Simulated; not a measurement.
**From PBEsol to G0W0: Ta3SBr7 (layers cut from the bulk crystal)**

How far does one-shot GW move the PBEsol gap of Ta3SBr7 (layers cut from the bulk crystal)?

Program: an electronic-structure code. Level of theory: PBEsol, then G0W0 on it, plane waves, PAW. Results are calculated unless marked as measured.

## (1) Set-up

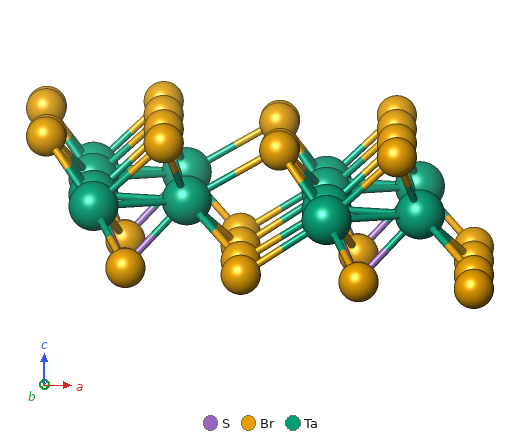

The cell as given, nearly edge on (sulfur purple, bromine orange, tantalum teal). 2×2×1 cells are drawn. Bonds to atoms that aren't drawn are left out.

The cell holds 11 atoms: 1 S, 7 Br and 3 Ta. Its edges and angles: a = 7.126 Å, b = 7.126 Å, c = 34.100 Å, α = 90.0°, β = 90.0°, γ = 120.0°. It derives from Ta3SBr7. Vacuum lies along c.

The start is a generated structure, not a measured one. Spin-orbit coupling is left out unless a step names it. The default PAW set here is soft_2. Its files were made with PBE. The Coulomb interaction is cut off across the vacuum.

## (2) Relaxation

The structure is relaxed first.

This step: DFT, PBEsol-D3(BJ), plane waves, PAW.

input.yaml reads:

```yaml
crystal:
  lattice:
    - [7.1261236481, 0.0, 0.0]
    - [-3.564268431, 6.1707073176, 0.0]
    - [0.0, 0.0, 34.1]
  atoms:
    - { symbol: S, position: [0.35603019, 0.64396981, 0.4493857578] }
    - { symbol: Br, position: [0.35904228, 0.1461153, 0.4586993138] }
    - { symbol: Br, position: [0.8538847, 0.64095772, 0.4586993138] }
    - { symbol: Br, position: [0.85397351, 0.14602649, 0.4588091655] }
    - { symbol: Ta, position: [0.22231335, 0.77768665, 0.5003578764] }
    - { symbol: Ta, position: [0.62237276, 0.77762779, 0.5004952842] }
    - { symbol: Ta, position: [0.22237221, 0.37762724, 0.5004952842] }
    - { symbol: Br, position: [0.02245517, 0.97754483, 0.5412205292] }
    - { symbol: Br, position: [0.01911203, 0.4764474, 0.55035525] }
    - { symbol: Br, position: [0.5235526, 0.98088797, 0.55035525] }
    - { symbol: Br, position: [0.52350814, 0.47649186, 0.5506142422] }
  periodic: [true, true, false]
kpoints:
  mp_grid: { grid: [3, 3, 1] }
hamiltonian:
  xc: pbesol
  dispersion: d3bj
scf:
  occupations: { method: fermi_dirac, width: 0.02 }
relax:
  f_tol: 0.01
  max_steps: 100
  cell: {}
```

Started as:

```console
> dft run input.yaml --threads 8 --pin off --max-ram 17510MiB --backend cpu --events-out ev --progress --plain --runs-dir out
```

Numbers of over 12 decimals in the logs are rounded to 6 here.

Output:

```text
Engine: dft, aarch64-unknown-linux-gnu
Pseudopotentials: kind: paw
Pseudopotential: S, paw, valence charge 6, recommended cutoff 420 eV (normal), S.paw
Pseudopotential: Br, paw, valence charge 7, recommended cutoff 420 eV (normal), Br.paw
Pseudopotential: Ta, paw, valence charge 13, recommended cutoff 420 eV (normal), Ta.paw
Functional definition: PBEsol
  exchange = pbesol_x
  correlation = pbesol_c
Crystal: 11 atoms, lattice volume = 1499.487 Å³
Basis set: ecut = 420 eV, 29219 PW (Γ), exchange–correlation on 96×96×480 points (8 copies of the dense FFT grid, shifted against one another)
Bands: 58, of which v1, the nominal top of the filled ones, is band 47 counted from 1 (46 counted from 0)
Symmetry: 2 space group operations
Space group: Cm (ITA 8), of the structure as read, at distance tolerance 1.1e-4 Å
k-points: 4 of 9 (time reversal used)
Non-local potential: S, projectors of the file, l = 0: 2, l = 1: 2, l = 2: 2
Non-local potential: Br, projectors of the file, l = 0: 2, l = 1: 2, l = 2: 2
Non-local potential: Ta, projectors of the file, l = 0: 3, l = 1: 2, l = 2: 2, l = 3: 1
PAW form: soft (Blöchl's): semilocal exchange-correlation on the pseudo side does not see the compensation charge
PAW frozen core: S, regenerated for the run's functional, and the local potential with it (the file was generated under x = pbe(κ = 0.804, μ = 0.219515), c = pbe(β = 0.066725))
PAW frozen core: Br, regenerated for the run's functional, and the local potential with it (the file was generated under x = pbe(κ = 0.804, μ = 0.219515), c = pbe(β = 0.066725))
PAW frozen core: Ta, regenerated for the run's functional, and the local potential with it (the file was generated under x = pbe(κ = 0.804, μ = 0.219515), c = pbe(β = 0.066725))
PAW one-centre angular grid: S, 110 points (default); XC on 64 Gauss nodes
PAW one-centre angular grid: Br, 110 points (default); XC on 64 Gauss nodes
PAW one-centre angular grid: Ta, 590 points (default); XC on 64 Gauss nodes
Initial density: superposition of atomic densities (neutral atoms: chi_scale 0, normalization atom), corrected by the library's trained network
Initial wavefunctions: pseudopotential atomic-orbital guess
Functional: x = pbesol(κ = 0.804, μ = 0.123457), c = pbesol(β = 0.046)
SCF iter   1: F=—  HF=-49472.221715 eV  |F-HF|=—  |Δ(HF+E_count)|=         —  Δρ=2.61e-3  dr2=1.52e-1  ethr=1.77e-3  ⟨swp⟩=11.8  Hψ=1333  notcnv=0  defer=5
preconditioner: auto → Resta (q_TF=auto, 1.720 Å⁻¹)  ε∞=1.8  [insulator: Δε(μ)=0.992 eV  Ē_g=8.863 eV  σ=0.020 eV  W_gap=1.00  n_scr=108 (ndim 8)  ℏωp=8.0 eV  f_vac=0.789  D(μ)=0.00/eV (n_scr^D=0)  ε∞_Penn≈1.8  vacuum switching on, ρ_ref=5.7e-3 e/Å³]
SCF iter   2: F=—  HF=-49472.206890 eV  |F-HF|=—  |Δ(HF+E_count)|=   1.48e-2  Δρ=1.38e-3  dr2=5.23e-2  ethr=1.62e-4  ⟨swp⟩=5.0  Hψ=541  notcnv=0  defer=18
SCF iter   3: F=—  HF=-49472.202754 eV  |F-HF|=—  |Δ(HF+E_count)|=   4.14e-3  Δρ=7.01e-4  dr2=1.25e-2  ethr=5.56e-5  ⟨swp⟩=4.5  Hψ=445  notcnv=0  defer=18
SCF iter   4: F=—  HF=-49472.203283 eV  |F-HF|=—  |Δ(HF+E_count)|=   5.29e-4  Δρ=4.00e-4  dr2=4.66e-3  ethr=1.33e-5  ⟨swp⟩=2.8  Hψ=393  notcnv=0  defer=18
SCF iter   5: F=—  HF=-49472.203088 eV  |F-HF|=—  |Δ(HF+E_count)|=   1.96e-4  Δρ=1.32e-4  dr2=1.77e-4  ethr=4.96e-6  ⟨swp⟩=2.8  Hψ=392  notcnv=0  defer=18
SCF iter   6: F=—  HF=-49472.203261 eV  |F-HF|=—  |Δ(HF+E_count)|=   1.73e-4  Δρ=5.49e-5  dr2=8.38e-5  ethr=1.88e-7  ⟨swp⟩=3.2  Hψ=509  notcnv=0  defer=18
SCF iter   7: F=—  HF=-49472.203367 eV  |F-HF|=—  |Δ(HF+E_count)|=   1.06e-4  Δρ=3.58e-5  dr2=6.32e-5  ethr=8.91e-8  ⟨swp⟩=2.8  Hψ=373  notcnv=0  defer=18
SCF iter   8: F=—  HF=-49472.203363 eV  |F-HF|=—  |Δ(HF+E_count)|=   4.07e-6  Δρ=1.19e-5  dr2=5.27e-6  ethr=6.73e-8  ⟨swp⟩=2.0  Hψ=286  notcnv=0  defer=18
SCF iter   9: F=—  HF=-49472.203364 eV  |F-HF|=—  |Δ(HF+E_count)|=   1.02e-6  Δρ=3.13e-6  dr2=1.79e-7  ethr=5.60e-9  ⟨swp⟩=2.8  Hψ=367  notcnv=0  defer=18
SCF iter  10: F=-49472.203364 eV  HF=-49472.203364 eV  |F-HF|=4.75e-8  |Δ(HF+E_count)|=   3.18e-7  Δρ=1.01e-6  dr2=2.49e-8  ethr=1.06e-10  ⟨swp⟩=7.0  Hψ=1138  notcnv=0
SCF 1 converged in 10 iterations: F = -49472.203364 eV  dr2 = 2.49e-8
  greatest PAW one-centre occupation: 1.000 electrons in one spin orbital (limit 2), on the Ta atom at site 6 (counted from 0), in its partial waves of l = 0
relax step   1: F+E_penalty+E_count = -49472.20336418 eV  Δ(F+E_penalty+E_count) = +0.000e0 eV  max|allowed force component| = 3.459e-1 eV/Å  Δτ_max = 0.0000 Å  P = -2.216 N/m  Ω = 1499.487 Å³  fix = [c, alpha, beta]  reactions: c -0.000 N/m; alpha +0.000, beta -0.000 N/m/rad  (10 SCF iters, dr2 threshold 1.00e-7 eV, accepted)
[...]
relax step   2: F+E_penalty+E_count = -49472.24687276 eV  Δ(F+E_penalty+E_count) = -4.351e-2 eV  max|allowed force component| = 3.888e-1 eV/Å  Δτ_max = 0.1141 Å  P = +0.614 N/m  Ω = 1426.438 Å³  energy of the carried Pulay correction = +2.127e-3 eV  fix = [c, alpha, beta]  reactions: c +0.000 N/m; alpha -0.000, beta +0.000 N/m/rad  (9 SCF iters, dr2 threshold 1.10e-6 eV, accepted)
[...]
relax step   3: F+E_penalty+E_count = -49472.36018077 eV  Δ(F+E_penalty+E_count) = -1.133e-1 eV  max|allowed force component| = 5.702e-2 eV/Å  Δτ_max = 0.0944 Å  P = -0.240 N/m  Ω = 1444.419 Å³  energy of the carried Pulay correction = +1.594e-3 eV  fix = [c, alpha, beta]  reactions: c -0.000 N/m; alpha +0.000, beta -0.000 N/m/rad  (8 SCF iters, dr2 threshold 1.10e-6 eV, accepted)
[...]
relax step   4: F+E_penalty+E_count = -49472.36339583 eV  Δ(F+E_penalty+E_count) = -3.215e-3 eV  max|allowed force component| = 2.078e-1 eV/Å  Δτ_max = 0.0149 Å  P = -0.098 N/m  Ω = 1433.383 Å³  energy of the carried Pulay correction = +1.920e-3 eV  fix = [c, alpha, beta]  reactions: c -0.000 N/m; alpha +0.000, beta -0.000 N/m/rad  (7 SCF iters, dr2 threshold 2.03e-7 eV, accepted)
[...]
relax step   5: F+E_penalty+E_count = -49472.36533920 eV  Δ(F+E_penalty+E_count) = -1.943e-3 eV  max|allowed force component| = 3.041e-2 eV/Å  Δτ_max = 0.0066 Å  P = +0.026 N/m  Ω = 1433.115 Å³  energy of the carried Pulay correction = +1.928e-3 eV  fix = [c, alpha, beta]  reactions: c +0.000 N/m; alpha -0.000, beta +0.000 N/m/rad  (7 SCF iters, dr2 threshold 1.10e-6 eV, accepted)
[...]
relax step   6: F+E_penalty+E_count = -49472.36537241 eV  Δ(F+E_penalty+E_count) = -3.321e-5 eV  max|allowed force component| = 7.402e-4 eV/Å  Δτ_max = 0.0010 Å  P = -0.001 N/m  Ω = 1433.740 Å³  energy of the carried Pulay correction = +1.910e-3 eV  fix = [c, alpha, beta]  reactions: c -0.000 N/m; alpha +0.000, beta -0.000 N/m/rad  (5 SCF iters, dr2 threshold 5.78e-8 eV, accepted)
[...]
relax step   7: F+E_penalty+E_count = -49472.36350313 eV  Δ(F+E_penalty+E_count) = +1.869e-3 eV  max|allowed force component| = 6.106e-4 eV/Å  Δτ_max = 0.0000 Å  P = -0.002 N/m  Ω = 1433.740 Å³  fix = [c, alpha, beta]  reactions: c -0.000 N/m; alpha +0.000, beta -0.000 N/m/rad  stress off target by 2.17e-3 N/m on what of the cell is left free  SCF on the basis re-selected at this cell (its energy is not comparable with the rows above)  (8 SCF iters)
basis re-selected at this cell: Δ(F+E_penalty+E_count) = +1.869e-3 eV, ΔP = -0.001 N/m vs the last step (what re-selecting the basis moved, of the pressure what is left beyond the Pulay correction that the steps carried, after the strain that the cell walked since its last selection, with what the two solves' SCF thresholds leave and, on support functions, any second-order correction that the steps lacked; it is no m [...]
SCF converged after 8 iterations
Free energy (F): -49472.363503 eV
Harris-Foulkes:  -49472.363503 eV  (|F-HF|=4.37e-11)
Internal energy: -49472.363503 eV  (E = F + TS)
E sigma→0 (E₀):  -49472.363503 eV
Fermi energy:    -4.628944 eV
--- Per-component energies (eV) ---
  E_band       = -1937.170839
  E_kinetic    = 2146.513404
  E_local      = -138025.174809  (includes V_loc(G=0)·N_el)
  E_nonlocal   = 576.159973
  E_hartree    = 67613.356791
  E_xc         = -2579.162086
  E_vxc        = -1427.574873  (∫ρ·V_xc dr)
  E_paw        = -40823.181049  (= ΣΔE_a)
  E_vpaw       = -433.808619  (= ΣTr[D̂ρ^β])
  E_aug_tail   = 0.000432  (compensation charges beyond the density's cutoff)
  E_ewald      = 61619.999672
  E_disp       = -2.224613  (pairwise vdW)
  E_core_change = 1.348781  (= ΣΔE_core)
  E_smearing   = -0.000000  (= −TS)
  E_closure    = 0.000000  (closes the sum)
  Σ components = -49472.363503   (vs F -49472.363503, Δ=0.00e0)
--- Forces (eV/Å), atoms counted from 1 ---
  atom   1  S      0.00003994    -0.00002305    -0.00043948
  atom   2  Br    -0.00043877    -0.00015763     0.00011397
  atom   3  Br    -0.00008297     0.00045878     0.00011397
  atom   4  Br     0.00028047    -0.00016189     0.00022386
  atom   5  Ta    -0.00007274     0.00004198     0.00047301
  atom   6  Ta     0.00019844     0.00003980     0.00053406
  atom   7  Ta     0.00006480    -0.00019174     0.00053406
  atom   8  Br    -0.00008403     0.00004850     0.00006299
  atom   9  Br     0.00041413     0.00017652    -0.00050292
  atom  10  Br     0.00005428    -0.00044690    -0.00050292
  atom  11  Br    -0.00037366     0.00021568    -0.00061055
  max |Σ_I F_I| component: 9.43e-8 eV/Å
--- 2D stress c σ (N/m, compression-positive) ---
       -0.002144      -0.000016       0.000000
       -0.000016      -0.002162      -0.000000
        0.000000      -0.000000      -0.000000
  P = ½ c Tr σ = -0.0022 N/m
--- Relaxed structure (6 steps of the walk, 6 accepted, 1 SCFs on fresh bases) ---
  F+E_penalty+E_count = -49472.36350313 eV   max|allowed force component| = 6.106e-4 eV/Å   (the final SCF, on the basis selected at the relaxed cell)
  cell:  # Å, volume = 1433.7404 Å³
    - [6.967756, 0.000675808, 0]
    - [-3.484473, 6.033911, 0]
    - [0, 0, 34.1]
  atoms:
    - { symbol: S, position: [0.355631, 0.644369, 0.449336] }
    - { symbol: Br, position: [0.362191, 0.147646, 0.459048] }
    - { symbol: Br, position: [0.852354, 0.637809, 0.459048] }
    - { symbol: Br, position: [0.852361, 0.147639, 0.459045] }
    - { symbol: Ta, position: [0.219858, 0.780142, 0.500308] }
    - { symbol: Ta, position: [0.627176, 0.780141, 0.500308] }
    - { symbol: Ta, position: [0.219859, 0.372824, 0.500308] }
    - { symbol: Br, position: [0.022299, 0.977701, 0.540896] }
    - { symbol: Br, position: [0.015608, 0.474358, 0.550397] }
    - { symbol: Br, position: [0.525642, 0.984392, 0.550397] }
    - { symbol: Br, position: [0.525639, 0.474361, 0.550398] }
```

The job ended after 28 s (8 threads of Arm Neoverse V2, shared host; peak memory 2 GiB).

Relaxation path:

| step | energy less that of the first step (eV) | largest force component (eV/Å) | volume (Å³) |
| --- | --- | --- | --- |
| 1 | 0.0000 | 0.3459 | 1499.49 |
| 2 | -0.0435 | 0.3888 | 1426.44 |
| 3 | -0.1568 | 0.0570 | 1444.42 |
| 4 | -0.1600 | 0.2078 | 1433.38 |
| 5 | -0.1620 | 0.0304 | 1433.12 |
| 6 | -0.1620 | 0.0007 | 1433.74 |
| 7* | -0.1601 | 0.0006 | 1433.74 |

Relaxation steps marked * repeat the geometry before them on a plane-wave basis chosen anew for their cell, so energy and pressure can jump there.

The run keeps the 2 symmetry operations that it works with, so distortions that break them were not tested.

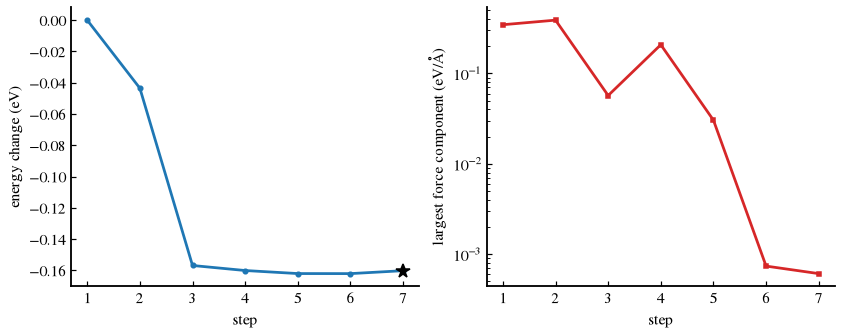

Energy and largest force along the relaxation. Stars mark steps on a basis chosen anew.

| cell as run | before | after | change |
| --- | --- | --- | --- |
| a (Å) | 7.126 | 6.968 | -2.2 % |
| b (Å) | 7.126 | 6.968 | -2.2 % |
| γ (°) | 120.01 | 120.00 | -0.0 % |

The atoms that moved most (Å, along periodic axes as changes of fractional coordinates times the final cell, across vacuum about the mean position):

| atom | dx | dy | dz | length |
| --- | --- | --- | --- | --- |
| Ta6 | 0.025 | 0.015 | -0.006 | 0.030 |
| Ta7 | -0.001 | -0.029 | -0.006 | 0.030 |
| Ta5 | -0.026 | 0.015 | -0.002 | 0.030 |
| Br11 | 0.022 | -0.013 | -0.007 | 0.027 |
| Br2 | 0.017 | 0.009 | 0.012 | 0.022 |
| Br3 | 0.000 | -0.019 | 0.012 | 0.022 |
| Br10 | 0.002 | 0.021 | 0.001 | 0.021 |
| Br9 | -0.017 | -0.013 | 0.001 | 0.021 |

(Part 1 of 3 ends here.)

[Paths, hosts, dates, memory and timing lines, banners, echoed tables and standing remarks are left out of the program output.]

[Logs are printed without paths, hosts, clocks, repeated set-up lines and the standing remarks that a program may print on its own settings, such as how far it seeks lower states.]

[Runs of the session that timed out or met a known fault of the program may be left out.]

[Cells called generated may have been cut or substituted from an entry of the Crystallography Open Database or the Materials Project.]

[Hosts, paths, dates, database ids (printed as entryN), source tags and the programs' standing remarks are cut or masked in the printed files.]
